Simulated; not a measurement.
# Fermi surface of PbAu$_{3}$ (Fm-3m)

The calculation's input:

```yaml
crystal:
  lattice:
    - [0.0, 3.481996, 3.481996]
    - [3.481996, 0.0, 3.481996]
    - [3.481996, 3.481996, 0.0]
  atoms:
    - { symbol: Pb, position: [0.5, 0.5, 0.5] }
    - { symbol: Au, position: [0.75, 0.75, 0.75] }
    - { symbol: Au, position: [0.25, 0.25, 0.25] }
    - { symbol: Au, position: [0.0, 0.0, 0.0] }
basis:
  ecutwfc: 420
kpoints:
  mp_grid: { grid: [10, 10, 10] }
hamiltonian:
  xc: pbesol
  pseudopotentials: { kind: paw }
scf:
  occupations: { method: gaussian, width: 0.05 }
output:
  forces: true
  eigenvalues: true
  eigenstates:
    nscf_kmesh: { grid: [30, 30, 30] }
    top_band: c6
    de_dk: true
    localisation: true
  stress: true
checkpoint:
  write: ck
  compress: false
  write_wavefunctions: false
  write_every: 100000
```

Launched as:

```sh
dft run input.yaml --threads 1 --pin off --max-ram 3072MiB --backend cpu --events-out ev --progress --plain --runs-dir out
```

All numbers here come from an electronic-structure code, DFT PBEsol, scalar-relativistic, plane waves, PAW; levels and slopes on a dense k mesh at the converged density. No spin polarisation. k mesh for the levels: 30×30×30. The geometry was not relaxed (residual pressure −7 GPa). The cell comes from a database of computed structures, not from a measurement.

## 1. The sheets

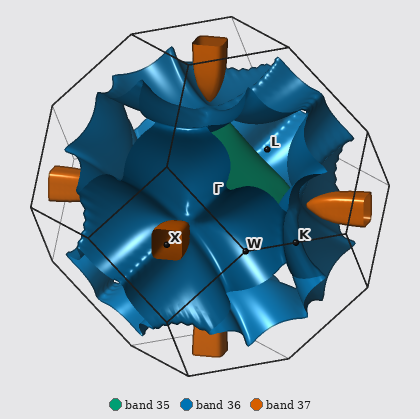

Fermi surface of this crystal. Each colour is one band. The brighter face of a sheet looks towards empty states.

Q: What does each sheet look like, and where are the electron and hole pockets?

A: Three bands cross the Fermi level; this is a three-dimensional metal.

Band 35: one hole pocket centred at Γ (8.4 % of the zone).
Band 36: an open network that joins neighbouring zones in all directions (the band is filled at X and empty at Γ and L).
Band 37: three electron pockets centred at X (each 0.46 % of the zone).
A pocket cut by a face of the zone is counted once with the part on the opposite face.

Q: What does the calculation give for N(E_F) and the Drude plasma frequency?

A: The density of states at the Fermi level is 0.99 states/eV per primitive cell. The intraband plasma frequency is 6.0 eV in all directions.

## 2. Cuts and bands

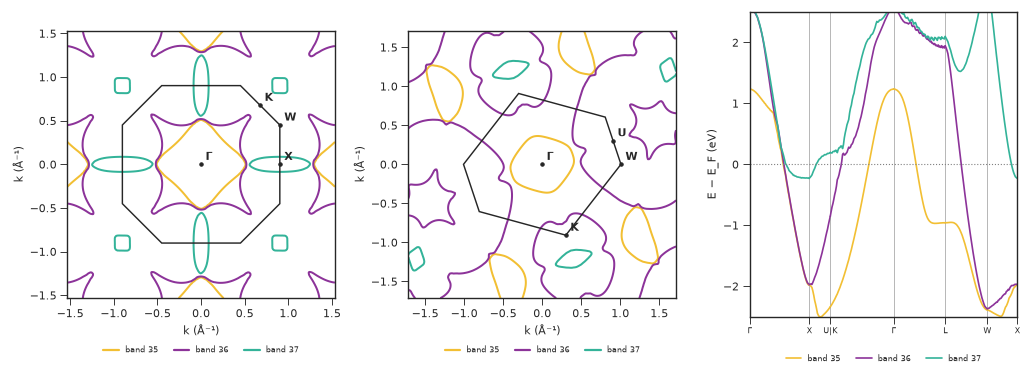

This crystal: cuts through the Fermi surface in the plane through Γ, X and W and the plane through Γ, W and U, and the bands that cross the Fermi level.

Q: For each band, read its level at the labelled points (eV from the Fermi level).

A:
```tsv
band	Γ	X	L
band 35	+1.24	−1.98	−0.96
band 36	above	−1.98	+1.95
band 37	above	−0.23	+2.10
```

Negative values are filled states; "above" and "below" lie outside the plotted window.

## 3. Weight on the atoms

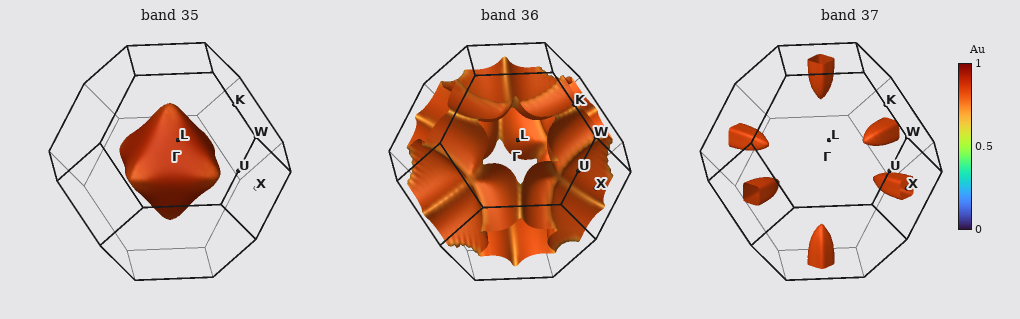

Fermi surface of this crystal, coloured by the weight of the states on Au (Voronoi cells).

Q: How much Au character do the sheets have, and what else?

A: Band 35: Au (86 %) and Pb (14 %). Band 36: Au (80 %) and Pb (20 %). Band 37: Au (83 %) and Pb (17 %).

Spin-orbit coupling is left out; with Pb and Au it can split, shift or remove sheets. Necks and pockets thinner than about two mesh steps aren't resolved, so separate pockets may in truth be joined.

Time for the whole run: 2 min on 1 thread of Arm Neoverse V2, on a shared host, peak memory 1.3 GiB.
